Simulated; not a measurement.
## CH4: single-point calculation

The run: single-point calculation of CH4. Method and program: RHF-CCSD(T), frozen core/def2-TZVPP.

The geometry comes from this level: PBE0-D4/def2-TZVP.

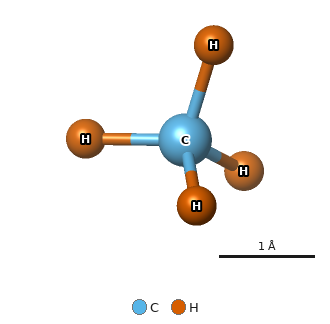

The input geometry (ball-and-stick view, seen at a tilt). Bond lengths as drawn: C–H 1.09 Å.

### Summary

```json
{"quantity": "outcome", "value": "converged"}
{"quantity": "total energy", "value": "−1100.3905 eV"}
{"quantity": "mean-field energy", "value": "−1094.2876 eV"}
{"quantity": "CCSD correlation", "value": "−5.9336 eV"}
{"quantity": "(T) correction", "value": "−0.1694 eV"}
{"quantity": "T1 diagnostic", "value": "0.007"}
{"quantity": "SCF solution under orbital rotations", "value": "stable"}
{"quantity": "hardware", "value": "8 threads of Intel Xeon, 31 GiB of memory available, shared host"}
{"quantity": "peak memory", "value": "0.48 GiB"}
```

### The input
```yaml
crystal:
  periodic: [false, false, false]
  atoms:
    - {symbol: C, position_ang: [1.269771, 1.184374, -0.163375]}
    - {symbol: H, position_ang: [1.387496, 0.242013, 0.370841]}
    - {symbol: H, position_ang: [0.948800, 0.984908, -1.185372]}
    - {symbol: H, position_ang: [2.221580, 1.714579, -0.178600]}
    - {symbol: H, position_ang: [0.521310, 1.796030, 0.339595]}
basis:
  gaussian: {orbitals: def2-TZVPP}
correlation: {method: ccsd_t}
```

Command:
```bash
dft run in.yaml --threads 8 --pin off --events-out ev --progress --plain --max-ram 19148MiB
```

### Output
```
Functional definition: HF
  name "HF"
  cite "Fock, Z. Phys. 61, 126 (1930) doi:10.1007/BF01340294"
  parent pbe
  exchange = exact_x
  correlation = 0
482 factors; integrals over basis functions are off by at most 1.0e-3 eV
mean field evaluation 1: about -1093.0916 eV, gradient 2.2e1 eV
mean field evaluation 2: about -1093.0932 eV, gradient 2.2e1 eV
mean field evaluation 4: about -1094.2762 eV, gradient 1.5e0 eV
mean field evaluation 8: about -1094.2876 eV, gradient 1.9e-4 eV
mean field evaluation 16: about -1094.2874 eV, gradient 1.9e-1 eV
mean field -1094.28759729 eV, -40.2143274655 hartree, gradient 9.4e-7 eV, S^2 0.000000; 0 other end points of the search recorded, 0 dependent functions left out
1 core orbitals not correlated: weight in the atoms' cores, before any rotation towards them, 1.000 or more for the frozen orbitals, at most 0.000 for the correlated occupied ones
reference -1094.28759729 eV, -40.2143274655 hartree; 4, 4 occupied and 82, 82 virtual orbitals, 482 factors
second order -5.38051658 eV of doubles, -0.00000000 eV of singles
cycle   1  -5.77367045 eV  change   -3.9e-1 eV  update   4.2e-2
cycle   2  -5.91802968 eV  change   -1.4e-1 eV  update   1.2e-2
cycle   3  -5.93368523 eV  change   -1.6e-2 eV  update   3.5e-3
cycle   4  -5.93345183 eV  change    2.3e-4 eV  update   7.9e-4
cycle   5  -5.93353585 eV  change   -8.4e-5 eV  update   1.7e-4
cycle   6  -5.93354466 eV  change   -8.8e-6 eV  update   3.4e-5
cycle   7  -5.93355744 eV  change   -1.3e-5 eV  update   7.3e-6
cycle   8  -5.93355755 eV  change   -1.0e-7 eV  update   1.3e-6
perturbative correction -0.16937960 eV, -0.0062245856 hartree
Total energy: -1100.39053444 eV, -40.4386062690 hartree
```

The CCSD(T)/def2-TZVPP run behind this (5 atoms in its input) took 0.25 s of wall time on 8 threads of Intel Xeon 6975P-C. The machine was shared, so the time is rough. The program was a development build.
